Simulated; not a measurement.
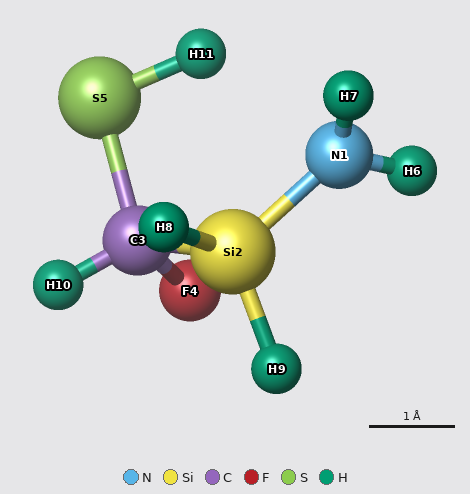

The input geometry (ball-and-stick view, seen at a tilt; atoms are numbered from 1 in the order of the input).

# Run report: CH6FNSSi, single-point calculation

CH6FNSSi, SMILES N[SiH2]C(F)S, computed with RKS rPW86-PBE/x2c-TZVPPall.

The geometry comes from this level: PBE0-D4/def2-TZVP.

**What the program printed**
```
Functional definition: rPW86-PBE
  name "rPW86-PBE"
  cite "Murray, Lee & Langreth, J. Chem. Theory Comput. 5, 2754 (2009) doi:10.1021/ct900365q"
  cite "Perdew, Burke & Ernzerhof, Phys. Rev. Lett. 77, 3865 (1996) doi:10.1103/PhysRevLett.77.3865"
  parent pbe
  exchange = rpw86_x
  correlation = pbe_c
1439 factors; their error is unknown
mean field evaluation 1: about -24122.9710 eV, gradient 8.4e1 eV
mean field evaluation 2: about -24074.7713 eV, gradient 1.5e2 eV
mean field evaluation 4: about -24135.9787 eV, gradient 1.4e1 eV
mean field evaluation 8: about -24136.4066 eV, gradient 1.1e-1 eV
mean field evaluation 16: about -24136.3737 eV, gradient 8.1e-4 eV
mean field -24136.37373397 eV, -886.9953745017 hartree, gradient 4.9e-5 eV, S^2 0.000000; 0 other end points of the search recorded, 0 dependent functions left out
reference -24136.37384580 eV, -886.9953786115 hartree; 29, 29 occupied and 232, 232 virtual orbitals, 1439 factors
Total energy: -24136.37384580 eV, -886.9953786115 hartree
Relativity: scalar
```

The run was set up as follows.

**Input file**
```yaml
crystal:
  periodic: [false, false, false]
  atoms:
    - {symbol: N, position_ang: [0.248925, 1.410973, 0.740389]}
    - {symbol: Si, position_ang: [-0.849920, 0.190936, 0.249423]}
    - {symbol: C, position_ang: [0.079445, -1.305635, -0.467693]}
    - {symbol: F, position_ang: [0.625046, -2.058977, 0.574792]}
    - {symbol: S, position_ang: [1.320544, -0.795551, -1.645487]}
    - {symbol: H, position_ang: [0.667675, 1.414583, 1.654877]}
    - {symbol: H, position_ang: [0.222503, 2.329452, 0.333115]}
    - {symbol: H, position_ang: [-1.711439, 0.743002, -0.824950]}
    - {symbol: H, position_ang: [-1.660256, -0.315302, 1.388797]}
    - {symbol: H, position_ang: [-0.596961, -1.965228, -1.021607]}
    - {symbol: H, position_ang: [1.719839, 0.294746, -0.961255]}
basis:
  gaussian: {orbitals: x2c-TZVPPall}
hamiltonian: {xc: {name: rPW86-PBE}}
```

Run as:
```bash
dft run in.yaml --threads 4 --pin off --events-out ev --progress --plain --max-ram 10444MiB
```

**Summary**

| quantity | value |
| --- | --- |
| outcome | converged |
| total energy | −24136.3738 eV |
| SCF solution under orbital rotations | stable |
| hardware | 4 threads of Intel Xeon, 15 GiB of memory available, shared host |
| wall time | 2.5 s (CPU time 9 s) |
| peak memory | 0.46 GiB |
